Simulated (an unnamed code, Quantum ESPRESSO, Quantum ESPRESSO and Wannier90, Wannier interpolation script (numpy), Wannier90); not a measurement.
## Spin Hall response of ZnAg

Wanted: a Wannier model of ZnAg with spin–orbit coupling and its spin Hall conductivity.

Method: PBE, plane waves, spinors with spin–orbit coupling; Wannier interpolation, in Quantum ESPRESSO and Wannier90.

## 1. Set-up

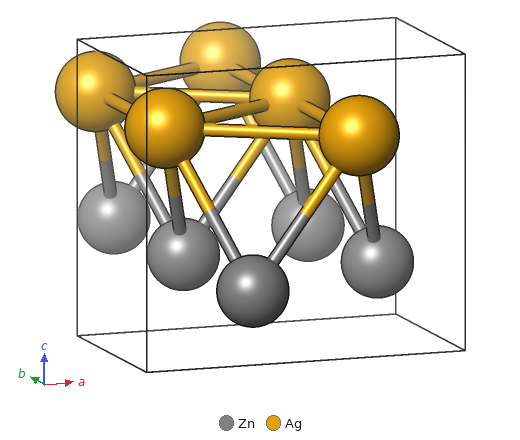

Start, viewed slightly off an axis; zinc grey, silver orange. 1×2×1 cells are drawn. This picture shows the conventional cell, with its axes. Some periodic images of atoms are drawn too.

The cell is taken from the Materials Project. The cell comes from a database of computed structures and need not be a phase that has been made.

## 2. SCF on spinors

A spin Hall current needs spin–orbit coupling here, so the states are spinors from the start. The run fixes the density and the energy scale for the windows of the Wannier step.

The input, scf.in:

```
&control
  calculation = 'scf', prefix = 'w', outdir = './tmp', pseudo_dir = './pseudo'
/
&system
  ibrav = 0, nat = 2, ntyp = 2
  ecutwfc = 85
  occupations = 'smearing', smearing = 'fd', degauss = 0.003675
  nbnd = 55
  noncolin = .true., lspinorb = .true.
/
&electrons
  conv_thr = 1e-09, mixing_beta = 0.4, mixing_mode = 'local-TF', electron_maxstep = 100
/
CELL_PARAMETERS angstrom
 2.48732606 -1.43633669 0.00000000
 2.48732606 1.43633669 0.00000000
 -0.02903794 0.00000000 4.41755164
ATOMIC_SPECIES
 Zn 1.0 Zn.upf
 Ag 1.0 Ag.upf
ATOMIC_POSITIONS crystal
 Zn 0.33332127 0.33332127 0.24999943
 Ag 0.66667473 0.66667473 0.75000157
K_POINTS automatic
 8 8 5 0 0 0
```

The run is started by

```bash
> OMP_NUM_THREADS=1 mpirun -n 4 pw.x -nk 4 -in scf.in > scf.out
```

The log of the run:

```text
[excerpt: banner, timings and solver notes left out]
Program PWSCF v.7.5 starts
     bravais-lattice index     =            0
     lattice parameter (alat)  =       5.4278  a.u.
     unit-cell volume          =     213.0086 (a.u.)^3
     number of atoms/cell      =            2
     number of atomic types    =            2
     number of electrons       =        39.00
     number of Kohn-Sham states=           55
     kinetic-energy cutoff     =      85.0000  Ry
     charge density cutoff     =     340.0000  Ry
     scf convergence threshold =      1.0E-09
     mixing beta               =       0.4000
     number of iterations used =            8  local-TF  mixing
     Exchange-correlation= PBE
                           (   1   4   3   4   0   0   0)
     Non magnetic calculation with spin-orbit
     celldm(1)=   5.427777  celldm(2)=   0.000000  celldm(3)=   0.000000
     celldm(4)=   0.000000  celldm(5)=   0.000000  celldm(6)=   0.000000
     crystal axes: (cart. coord. in units of alat)
               a(1) = (   0.865983  -0.500073   0.000000 )
               a(2) = (   0.865983   0.500073   0.000000 )
               a(3) = (  -0.010110   0.000000   1.538008 )
     reciprocal axes: (cart. coord. in units 2 pi/alat)
               b(1) = (  0.577378 -0.999855  0.003795 )
               b(2) = (  0.577378  0.999855  0.003795 )
               b(3) = ( -0.000000  0.000000  0.650192 )
     PseudoPot. # 1 for Zn read from file:
     ./pseudo/Zn.upf
     Pseudo is Norm-conserving + core correction, Zval = 20.0
     Generated using ONCVPSP code by D. R. Hamann
     PseudoPot. # 2 for Ag read from file:
     ./pseudo/Ag.upf
     Pseudo is Norm-conserving + core correction, Zval = 19.0
     Generated using ONCVPSP code by D. R. Hamann
     atomic species   valence    mass     pseudopotential
     Zn               20.00     1.00000     Zn( 1.00)
     Ag               19.00     1.00000     Ag( 1.00)
      2 Sym. Ops. (no inversion) found
   Cartesian axes
     site n.     atom                  positions (alat units)
         1        Zn     tau(   1) = (   0.5747740  -0.0000000   0.3845010  )
         2        Ag     tau(   2) = (   1.1470762  -0.0000000   1.1535082  )
     number of k points=    93  Fermi-Dirac smearing, width (Ry)=  0.0037
                       cart. coord. in units 2pi/alat
        k(    1) = (   0.0000000   0.0000000   0.0000000), wk =   0.0031250
        k(    2) = (   0.0000000   0.0000000   0.1300384), wk =   0.0062500
[... cut ...]
   -62.6285 -62.6285 -42.6903 -42.6903 -37.6309 -37.6309 -37.5564 -37.5564
     8.9046   8.9046   9.1073   9.1073   9.3832   9.3832   9.5863   9.5863
    10.0389  10.0389  10.5912  10.5912  11.0015  11.0015  11.6422  11.6422
    12.5713  12.5713  13.5083  13.5083  14.3783  14.3783  16.4056  16.4056
    22.1667  22.1667  22.5319  22.5319  25.2799  25.2799  25.3092  25.3092
    25.5387  25.5387  30.4088  30.4088  33.0581  33.0581  33.8975
          k =-0.5774 0.0000 0.1262 (  2826 PWs)   bands (ev):
  -109.4713-109.4713 -75.6651 -75.6651 -65.7016 -65.7016 -62.6423 -62.6423
   -62.6285 -62.6285 -42.6903 -42.6903 -37.6309 -37.6309 -37.5564 -37.5564
     8.8681   8.9164   9.0332   9.0971   9.3330   9.5638   9.6328   9.6402
    10.0307  10.0488  10.4056  10.4867  10.9134  11.0321  11.8581  11.9699
    12.4929  12.4965  13.5043  13.5122  14.8597  14.8665  16.1266  16.1293
    20.4429  20.5409  21.3402  21.4659  25.7794  25.7839  26.9132  26.9230
    27.8477  27.9043  30.1041  30.1161  32.2222  32.2229  33.3501
          k =-0.5774 0.0000 0.2563 (  2830 PWs)   bands (ev):
  -109.4713-109.4713 -75.6651 -75.6651 -65.7016 -65.7016 -62.6423 -62.6423
   -62.6285 -62.6285 -42.6903 -42.6903 -37.6310 -37.6309 -37.5564 -37.5564
     8.8739   8.9410   9.0321   9.0510   9.3188   9.4183   9.7178   9.7226
    10.0314  10.0400  10.3900  10.4090  10.9174  10.9773  12.2105  12.2370
    12.5290  12.5476  13.5096  13.5147  15.3782  15.3887  16.1590  16.1615
    18.5007  18.5098  20.2839  20.3048  27.0272  27.0292  29.3360  29.3582
    29.7224  29.7393  29.9698  29.9981  31.4950  31.5467  33.6561
     the Fermi energy is    16.9667 ev
!    total energy              =    -728.04178038 Ry
     estimated scf accuracy    <          2.1E-10 Ry
     smearing contrib. (-TS)   =      -0.00079323 Ry
     internal energy E=F+TS    =    -728.04098714 Ry
     The total energy is F=E-TS. E is the sum of the following terms:
     one-electron contribution =    -382.39773430 Ry
     hartree contribution      =     208.88572409 Ry
     xc contribution           =     -91.25592455 Ry
     ewald contribution        =    -463.27305237 Ry
     convergence has been achieved in  11 iterations
     XML data file, charge density, pseudopotentials, collected wavefunctions
     Called by init_run:
     Called by electrons:
     Called by c_bands:
     Called by *egterg:
     Called by h_psi:
                                        0.00s GPU  (     966 calls)
     General routines
     Parallel routines
=------------------------------------------------------------------------------=
   JOB DONE.
=------------------------------------------------------------------------------=
=------------------------------------------------------------------------------=
   JOB DONE.
=------------------------------------------------------------------------------=
```

Elapsed: 94 s, on 4 MPI ranks of Arm Neoverse V2, shared host; 6.3 min of CPU time.

Read from the output:

```yaml
fermi_energy: 16.97 eV
```

The run, held to time reversal, converged; its Fermi energy lies at 16.97 eV on this program's zero.

## 3. States along a path

A path that lies mostly off the mesh serves as the test of the interpolation.

The input, bands.in:

```
&control
  calculation = 'bands', prefix = 'w', outdir = './tmp', pseudo_dir = './pseudo', verbosity = 'low'
/
&system
  ibrav = 0, nat = 2, ntyp = 2
  ecutwfc = 85
  occupations = 'smearing', smearing = 'fd', degauss = 0.003675
  nbnd = 55
  noncolin = .true., lspinorb = .true.
/
&electrons
  conv_thr = 1e-09, mixing_beta = 0.4, mixing_mode = 'local-TF', electron_maxstep = 100, diago_full_acc = .true.
/
CELL_PARAMETERS angstrom
 2.48732606 -1.43633669 0.00000000
 2.48732606 1.43633669 0.00000000
 -0.02903794 0.00000000 4.41755164
ATOMIC_SPECIES
 Zn 1.0 Zn.upf
 Ag 1.0 Ag.upf
ATOMIC_POSITIONS crystal
 Zn 0.33332127 0.33332127 0.24999943
 Ag 0.66667473 0.66667473 0.75000157
K_POINTS crystal_b
6
 0.00000000 0.00000000 0.00000000 10
 -0.33336924 0.33336924 0.00000000 10
 -0.66663076 -0.33336924 -0.00000000 10
 -0.50000000 -0.50000000 -0.00000000 10
 0.00000000 0.00000000 0.00000000 10
 -0.50000000 -0.50000000 0.50000000 10
```

The run is started by

```bash
> OMP_NUM_THREADS=1 mpirun -n 4 pw.x -nk 4 -in bands.in > bands.out
```

The log of the run:

```text
[excerpt: banner, timings and solver notes left out]
[banner, memory and clock lines left out]
     bravais-lattice index     =            0
     lattice parameter (alat)  =       5.4278  a.u.
     unit-cell volume          =     213.0086 (a.u.)^3
     number of atoms/cell      =            2
     number of atomic types    =            2
     number of electrons       =        39.00
     number of Kohn-Sham states=           55
     kinetic-energy cutoff     =      85.0000  Ry
     charge density cutoff     =     340.0000  Ry
     Exchange-correlation= PBE
[...]
-109.4716-109.4716 -75.6650 -75.6650 -65.7018 -65.7018 -62.6425 -62.6425
   -62.6287 -62.6287 -42.6903 -42.6903 -37.6309 -37.6309 -37.5564 -37.5564
     8.9226   8.9226   9.0270   9.0270   9.3463   9.3463   9.7358   9.7358
    10.0346  10.0346  10.3978  10.3978  10.9480  10.9480  12.2257  12.2257
    12.6196  12.6196  13.5141  13.5141  15.2559  15.2559  16.5530  16.5530
    17.9952  17.9952  20.1598  20.1598  27.4349  27.4349  29.3910  29.3910
    29.4526  29.4526  30.2042  30.2042  32.5320  32.5320  33.6609
     XML data file, pseudopotentials, collected wavefunctions
                                        0.00s GPU  (     648 calls)
                                        0.00s GPU  (     648 calls)
```

Wall time 33 s (4 MPI ranks); 2.2 min of CPU time.

## 4. Non-self-consistent run

This interface needs every point of a uniform mesh, without symmetry, and many empty states for the outer window.

The input, nscf.in:

```
&control
  calculation = 'nscf', prefix = 'w', outdir = './tmp', pseudo_dir = './pseudo', verbosity = 'low'
/
&system
  ibrav = 0, nat = 2, ntyp = 2
  ecutwfc = 85
  occupations = 'smearing', smearing = 'fd', degauss = 0.003675
  nbnd = 90
  noncolin = .true., lspinorb = .true.
  nosym = .true., noinv = .true.
/
&electrons
  conv_thr = 1e-09, mixing_beta = 0.4, mixing_mode = 'local-TF', electron_maxstep = 100, diago_full_acc = .true.
/
CELL_PARAMETERS angstrom
 2.48732606 -1.43633669 0.00000000
 2.48732606 1.43633669 0.00000000
 -0.02903794 0.00000000 4.41755164
ATOMIC_SPECIES
 Zn 1.0 Zn.upf
 Ag 1.0 Ag.upf
ATOMIC_POSITIONS crystal
 Zn 0.33332127 0.33332127 0.24999943
 Ag 0.66667473 0.66667473 0.75000157
K_POINTS crystal
108
 0.0000000000 0.0000000000 0.0000000000 0.00925926
 0.0000000000 0.0000000000 0.3333333333 0.00925926
 0.0000000000 0.0000000000 0.6666666667 0.00925926
 ... (the rest of the uniform mesh)
```

The run is started by

```bash
> OMP_NUM_THREADS=1 mpirun -n 4 pw.x -nk 4 -in nscf.in > nscf.out
```

The log of the run:

```text
[excerpt: banner, timings and solver notes left out]
[banner, memory and clock lines left out]
     bravais-lattice index     =            0
     lattice parameter (alat)  =       5.4278  a.u.
     unit-cell volume          =     213.0086 (a.u.)^3
     number of atoms/cell      =            2
     number of atomic types    =            2
     number of electrons       =        39.00
     number of Kohn-Sham states=           90
     kinetic-energy cutoff     =      85.0000  Ry
     charge density cutoff     =     340.0000  Ry
[...]
Dense  grid:    22551 G-vectors     FFT dimensions: (  32,  32,  50)
     The potential is recalculated from file :
     ./tmp/w.save/charge-density
     Starting wfcs are   40 randomized atomic wfcs +   50 random wfcs
     Band Structure Calculation
     End of band structure calculation
     Number of k-points >= 100: set verbosity='high' to print the bands.
     the Fermi energy is    17.2977 ev
     (compare with:    16.9667 eV, computed in scf)
     XML data file, pseudopotentials, collected wavefunctions
                                        0.00s GPU  (     871 calls)
                                        0.00s GPU  (     871 calls)
```

The job ended after 2.1 min (4 MPI ranks; 8.5 min of CPU time).

## 5. The interface to Wannier90

Overlaps between neighbouring points give spreads and the position operator; the spin matrices serve the spin current.

The input, pw2wan.in:

```
&inputpp
  outdir = './tmp', prefix = 'w', seedname = 'w'
  write_mmn = .true., write_amn = .true., write_spn = .true., spn_formatted = .true.
/
```

The run is started by

```bash
> OMP_NUM_THREADS=1 mpirun -n 4 pw2wannier90.x -in pw2wan.in > pw2wannier90.out
```

The log of the run:

```text
[excerpt: banner, timings and solver notes left out]
[banner, memory and clock lines left out]
     Reading nscf_save data
     ./tmp/w.save/
     IMPORTANT: XC functional enforced from input :
     Exchange-correlation= PBE
                           (   1   4   3   4   0   0   0)
     Any further DFT definition will be discarded
     Please, verify this is what you really want
     Reading collected, re-writing distributed wavefunctions
      Spin CASE ( non-collinear )
  Wannier mode is: standalone
  -----------------
  *** Reading nnkp
  -----------------
[...]
0.574772   -0.000000    0.384502  1  1  1    1.000000
[... cut ...]
  *** Compute  A projections
  Number of local k points =      108
  AMN calculated
  ---------------
  *** Compute  M
  ---------------
  Number of local k points =      108
  MMN calculated
  ------------------
  *** Compute  Spin
  ------------------
  Number of local k points =      108
  SPIN calculated
  *** Orbital terms are not computed
  *** SHC terms are not computed
  ----------------
  *** Write bands
  ----------------
  *** Plot info is not printed
  *** Parity info is not printed
  ------------
  *** Stop pp
  ------------
     Internal routines:
     Internal routines:
```

The job ended after 41 s (4 MPI ranks; 2.7 min of CPU time).

## 6. Wannier90

Wannier90 first disentangles the subspace, then fixes the gauge.

The input, w.win:

```
num_wann = 36
num_bands = 74
exclude_bands = 1-16
dis_win_max = 55.93
dis_froz_max = 19.97
dis_num_iter = 200
dis_conv_tol = 1e-7
dis_mix_ratio = 0.8
num_iter = 200
conv_tol = 1e-6
conv_window = 4
num_print_cycles = 50
guiding_centres = true
spinors = true
spn_formatted = true
write_u_matrices = true
begin projections
f=0.333321,0.333321,0.249999:s;p;d
f=0.666675,0.666675,0.750002:s;p;d
end projections
begin unit_cell_cart
ang
 2.48732606 -1.43633669 0.00000000
 2.48732606 1.43633669 0.00000000
 -0.02903794 0.00000000 4.41755164
end unit_cell_cart
begin atoms_frac
Zn 0.33332127 0.33332127 0.24999943
Ag 0.66667473 0.66667473 0.75000157
end atoms_frac
mp_grid = 6 6 3
begin kpoints
 0.0000000000 0.0000000000 0.0000000000
 0.0000000000 0.0000000000 0.3333333333
 0.0000000000 0.0000000000 0.6666666667
 ... (the rest of the uniform mesh)
end kpoints
```

The run is started by

```bash
> OMP_NUM_THREADS=1 mpirun -n 4 wannier90.x w > wannier90.out
```

The log of the run:

```text
[excerpt: banners, tables of k-points and intermediate centres left out]
                                    SYSTEM
                                    ------
                              Lattice Vectors (Ang)
                    a_1     2.487326  -1.436337   0.000000
                    a_2     2.487326   1.436337   0.000000
                    a_3    -0.029038   0.000000   4.417552
                   Unit Cell Volume:      31.56462  (Ang^3)
                        Reciprocal-Space Vectors (Ang^-1)
                    b_1     1.263040  -2.187226   0.008302
                    b_2     1.263040   2.187226   0.008302
                    b_3    -0.000000   0.000000   1.422323
 *----------------------------------------------------------------------------*
 |   Site       Fractional Coordinate          Cartesian Coordinate (Ang)     |
 +----------------------------------------------------------------------------+
 | zn   1   0.33332   0.33332   0.25000   |    1.65090   0.00000   1.10439    |
 | ag   1   0.66667   0.66667   0.75000   |    3.29470  -0.00000   3.31317    |
 *----------------------------------------------------------------------------*
                                ------------
                                K-POINT GRID
                                ------------
             Grid size =  6 x  6 x  3      Total points =  108
 *---------------------------------- MAIN ------------------------------------*
 |  Number of Wannier Functions               :                36             |
 |  Number of Objective Wannier Functions     :                36             |
 |  Number of input Bloch states              :                74             |
[... cut ...]
  WF centre and spread    4  (  1.729323, -0.154174,  1.627107 )     1.00557769
  WF centre and spread    5  (  1.740369,  0.002263,  1.065566 )     0.46565933
  WF centre and spread    6  (  1.740808,  0.002183,  1.066531 )     0.46528014
  WF centre and spread    7  (  1.988866,  0.633944,  1.043882 )     0.99048671
  WF centre and spread    8  (  1.989141,  0.633408,  1.041942 )     0.98934512
  WF centre and spread    9  (  1.670783, -0.029587,  0.963212 )     0.51240202
  WF centre and spread   10  (  1.671801, -0.027438,  0.955262 )     0.52094649
  WF centre and spread   11  (  1.586514,  0.001772,  1.149413 )     0.40623804
  WF centre and spread   12  (  1.587931,  0.001715,  1.148606 )     0.40416726
  WF centre and spread   13  (  1.664315,  0.091471,  1.138027 )     0.44462549
  WF centre and spread   14  (  1.663943,  0.089516,  1.138960 )     0.44099448
  WF centre and spread   15  (  1.972898, -0.546345,  0.855943 )     1.00167318
  WF centre and spread   16  (  1.973420, -0.552164,  0.864555 )     0.99939544
  WF centre and spread   17  (  1.566032, -0.002431,  1.105663 )     0.42970835
  WF centre and spread   18  (  1.566032, -0.002623,  1.105614 )     0.42959197
  WF centre and spread   19  (  2.702486, -0.104053,  3.218836 )     1.03920768
  WF centre and spread   20  (  2.706651,  0.107484,  3.216970 )     1.03638715
  WF centre and spread   21  (  3.186040, -0.202015,  3.879649 )     0.98103038
  WF centre and spread   22  (  3.181358,  0.198974,  3.882661 )     0.98288783
  WF centre and spread   23  (  3.947321,  0.007220,  3.469128 )     1.07594430
  WF centre and spread   24  (  3.947584,  0.000328,  3.471022 )     1.07581417
  WF centre and spread   25  (  3.220109,  0.493219,  2.946764 )     0.99976179
  WF centre and spread   26  (  3.211762, -0.494988,  2.950233 )     0.99850744
  WF centre and spread   27  (  3.411068, -0.200992,  2.735634 )     0.99834517
  WF centre and spread   28  (  3.412405,  0.196998,  2.733333 )     1.00085237
  WF centre and spread   29  (  3.315148,  0.000574,  3.296335 )     0.63859238
  WF centre and spread   30  (  3.315391, -0.000674,  3.297567 )     0.63852056
  WF centre and spread   31  (  3.222959,  0.413815,  3.650462 )     0.95484177
  WF centre and spread   32  (  3.224559, -0.408637,  3.646597 )     0.95026914
  WF centre and spread   33  (  3.314467, -0.462450,  3.311878 )     0.92179728
  WF centre and spread   34  (  3.312417,  0.463662,  3.311343 )     0.92333528
  WF centre and spread   35  (  3.333255,  0.055412,  3.309646 )     0.64796523
  WF centre and spread   36  (  3.340810, -0.063461,  3.308668 )     0.65366224
  Sum of centres and spreads ( 89.020959,  0.003014, 79.539701 )    29.03908807
         Spreads (Ang^2)       Omega I      =    22.649444579
        ================       Omega D      =     0.016794932
                               Omega OD     =     6.372848501
    Final Spread (Ang^2)       Omega Total  =    29.039088012
 Writing checkpoint file w.chk... done
 *---------------------------------------------------------------------------*
 |                               PLOTTING                                    |
 *---------------------------------------------------------------------------*
 *===========================================================================*
 *===========================================================================*
 All done: wannier90 exiting
```

Read from the output:

* gauge-invariant spread: 22.65 Å²
* diagonal spread: 0.01679 Å²
* off-diagonal spread: 6.373 Å²
* total spread: 29.04 Å²

(Part 1 of 2 ends here.)

[Logs and program files are shortened in this print: banners, set-up blocks, solver, clock and traceback lines can be left out without a mark of their own.]

[Logs are printed without paths, hosts, clocks, repeated set-up lines and the standing remarks that a program may print on its own settings, such as how far it seeks lower states.]

[Hosts, paths, dates, database ids (printed as entryN), source tags and the programs' standing remarks are cut or masked in the printed files.]

[Where a cell is said to come from a database of computed structures, the database is the Materials Project.]

[Lattice constants of own cells that a recipe calls measured were typed without a cited source.]
